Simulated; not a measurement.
System: a (101) slab cut from TlF (I4/mmm), of composition Tl4F5 (not the bulk's), ended by F planes, 9 atoms in the cell.

```yaml
crystal:
  lattice:
    - [3.90535, 0.00000, 0.00000]
    - [-1.95268, 3.38644, 0.00000]
    - [0.00000, 0.00000, 27.76293]
  atoms:
    - { symbol: F, position: [0.66467, 0.32933, 0.29783] }
    - { symbol: Tl, position: [0.33156, 0.66311, 0.32860] }
    - { symbol: F, position: [0.99779, 0.99558, 0.38544] }
    - { symbol: Tl, position: [0.66456, 0.32912, 0.44248] }
    - { symbol: F, position: [0.33121, 0.66243, 0.50000] }
    - { symbol: Tl, position: [0.99787, 0.99574, 0.55752] }
    - { symbol: F, position: [0.66464, 0.32928, 0.61456] }
    - { symbol: Tl, position: [0.33087, 0.66175, 0.67140] }
    - { symbol: F, position: [0.99776, 0.99553, 0.70217] }
```

DFT PBEsol, spin-orbit coupling, plane waves, PAW, 9×9×1 k mesh, 420 eV cutoff.

What does the potential across the slab give for the work function?

The work function is 6.28 eV, the same on both faces. The two vacuum levels agree, so the slab has no net dipole along its normal. The outermost atoms are 11.2 Å apart, which leaves 16.5 Å of vacuum in a cell 27.8 Å high.

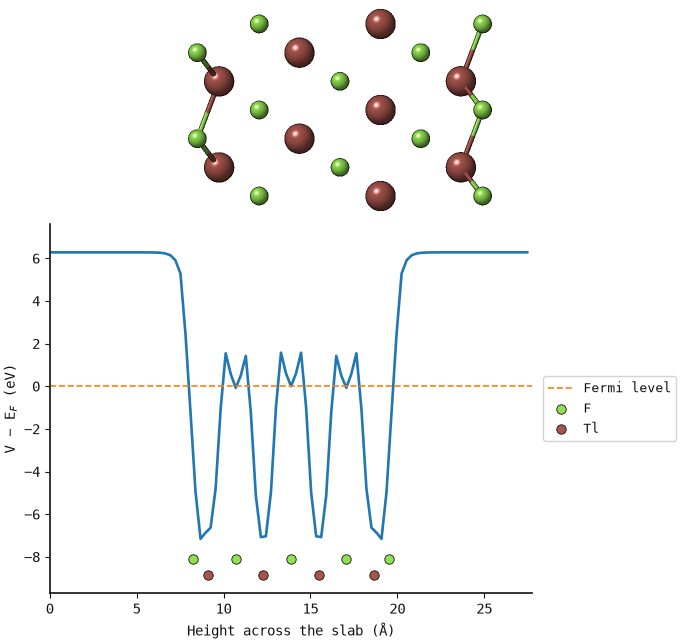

Plane-averaged electrostatic potential energy of an electron across the slab; circles at the bottom mark the heights of the atoms. The structure is drawn too.

Timing: the PBEsol single point with spin-orbit coupling behind this (9 atoms in its input) took 17 min of wall time on 2 threads of Arm Neoverse V1, with a peak memory of 3.2 GiB. Command: `dft run input.yaml --threads 2 --pin off --max-ram 5632MiB --backend cpu --events-out ev --progress --plain --runs-dir out`. The host was shared with other jobs. The program was a development build.
